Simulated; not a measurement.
# Formation energy of V_Al–V_O in Al₂O₃

A pair of an Al vacancy and an O vacancy (V_Al–V_O) in Al₂O₃ (R3̄c), in a supercell of 80 atoms, by PBEsol. Formation energies are given under Al-rich conditions. The solid line is the lowest formation energy, dotted lines continue each charge state, and the slope is the charge.

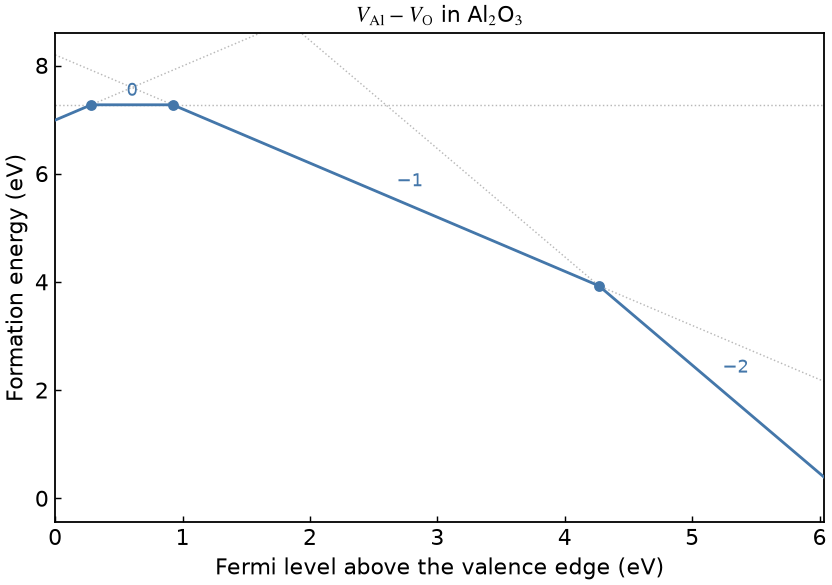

## Read from the plot

1. Which charge state is the lowest with the Fermi level 3.6 eV above the valence edge, and what does the defect cost there?
2. Where is the level ε(−1/−2)?
3. Does it act as a donor or an acceptor when the Fermi level is in the middle of the gap?

## Answers

1. −1, at 4.60 eV.
2. 4.27 eV above the valence edge, which is 1.77 eV below the conduction edge.
3. As an acceptor: it is negatively charged.

Charge states from +1 to −2 were run. Charged states carry corrections for the periodic images and the potential's zero, of up to 1.69 eV. The gap of 6.04 eV is that of PBEsol, which is as a rule too small; with a hybrid functional levels can move by an eV or more too. Compounds other than the host aren't considered in these limits.

Values given without a source come from calculations.

Measured cost of this study's runs, whether or not they are used above, all on 4 threads of Arm Neoverse N1, shared host:

| run | level | formula | atoms | charge | k-mesh | cutoff | runs | wall time |
| --- | --- | --- | --- | --- | --- | --- | --- | --- |
| relaxation of atoms | PBEsol, spin-polarised | Al31O47 | 78 | -2 to +1 | 1×1×1 | 420 eV | 4 | 2.7 to 5.1 min each |
| relaxation of atoms | PBEsol | Al31O47 | 78 | -1 to +1 | 1×1×1 | 420 eV | 2 | 86 s to 2.2 min each |
| relaxation of atoms and bands | PBEsol | Al2O3 | 10 | 0 | 2×2×2 | 420 eV | 1 | 4.4 s |
| SCF and fields at the nuclei, from a saved state | PBEsol, spin-polarised | Al31O47 | 78 | -2 to +1 | 2×2×2 | 420 eV | 4 | 4.5 to 5.7 min each |
| SCF, from a saved state | PBEsol, spin-polarised | Al31O47 | 78 | 0 | 2×2×2 | 420 eV | 5 | 4.7 to 5.1 min each |
| SCF, from a saved state | PBEsol | Al31O47 | 78 | -1 to +1 | 2×2×2 | 420 eV | 2 | 1.8 to 2.4 min each |
| SCF and bands | PBEsol | Al2O3 | 10 | 0 | 4×4×4 | 420 eV | 1 | 4.5 s |
| place-levels (post-processing) | PBEsol | Al31O47 | 78 | 0 | – | – | 1 | 1.1 s |

Each time is that of one step. Some steps read the files of earlier runs, which need not all be listed here.
